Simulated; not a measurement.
# CrN: magnetic order against temperature

CrN, cubic, space group F4̄3m (No. 216), a = 4.400 Å. Classical Heisenberg spins (512 of them), simulated by Monte Carlo with exchange couplings computed with LDA with a Hubbard term (U − J = 2.1 eV on Cr, a chosen value on which the result depends).

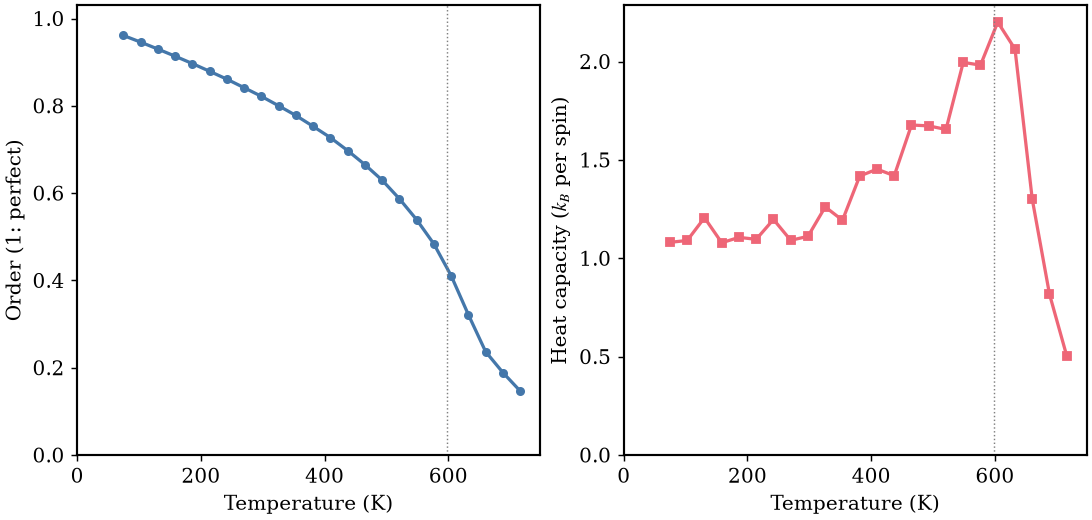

The heat capacity peaks near 598 K, where the ferromagnetic order breaks down. Mean-field theory with the same couplings puts the transition at 762 K, about 30 % higher, because it leaves out the fluctuations of neighbouring spins. Couplings and temperature belong to the order that was computed; the real material may order differently. Above the peak a little order remains because the simulated piece of crystal is finite, and the scatter of the points is statistical. Towards low temperature the heat capacity tends to one k_B per spin, not to zero: the spins are classical vectors.

Whether CrN takes this structure at room conditions isn't tested here.

The run (SCF, exchange couplings and bands, from a saved state, LDA+U, spin-polarised, CrN, 2 atoms, k-mesh 12×12×12, cutoff 420 eV) took 2 min on 2 threads of Arm Neoverse V1, shared host. The earlier runs whose files it reads are not counted.
